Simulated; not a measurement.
# Monolayer TiClO: bands and energy distribution curves

A single sheet of TiClO, cut from the crystal (space group Pmmn), with relaxed atoms (a = 3.192 Å and b = 3.956 Å in the plane). On the left, the states along lines of the zone; on the right, cuts at fixed wave vector, each scaled to its own maximum. Calculated with the PBEsol functional (a plane-wave cutoff of 420 eV and 8 × 8 × 1 k-points). Zero is the Fermi level.

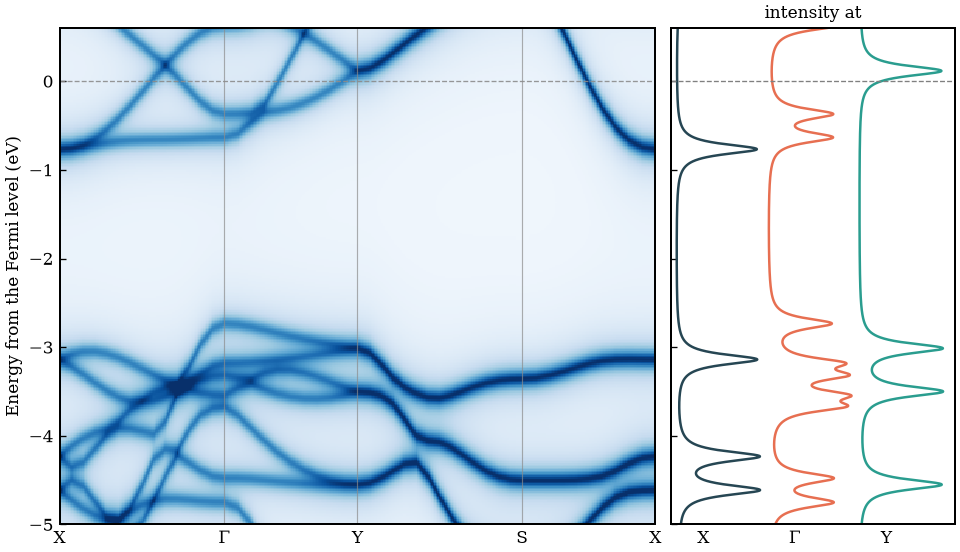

**At which energies does the curve at Γ peak, counting down from zero?** At −0.37 and −0.63 eV (and deeper ones).

**Is this a metal or does it have a gap?** Bands cross the Fermi level on this path, so the sheet is a metal in this calculation.

For this picture levels are drawn 140 meV wide (full width at half height), and joined by number between the computed points, so a crossing can look like a narrow gap; dark means much weight. The map holds no matrix elements and no lifetime beyond the drawn width, so a measured spectrum would differ in brightness. Photoemission itself sees only the part below zero. The run ended without moments. A functional of this kind can miss a magnetic order and the gap that comes with it. Spin–orbit coupling is left out.

Cost of the run (SCF, states at listed k-points, fields at the nuclei and DOS, PBEsol, spin-polarised, TiClO, 6 atoms, k-mesh 8×8×1, cutoff 420 eV): 73 s of wall time on 4 threads of Arm Neoverse V2, shared host.
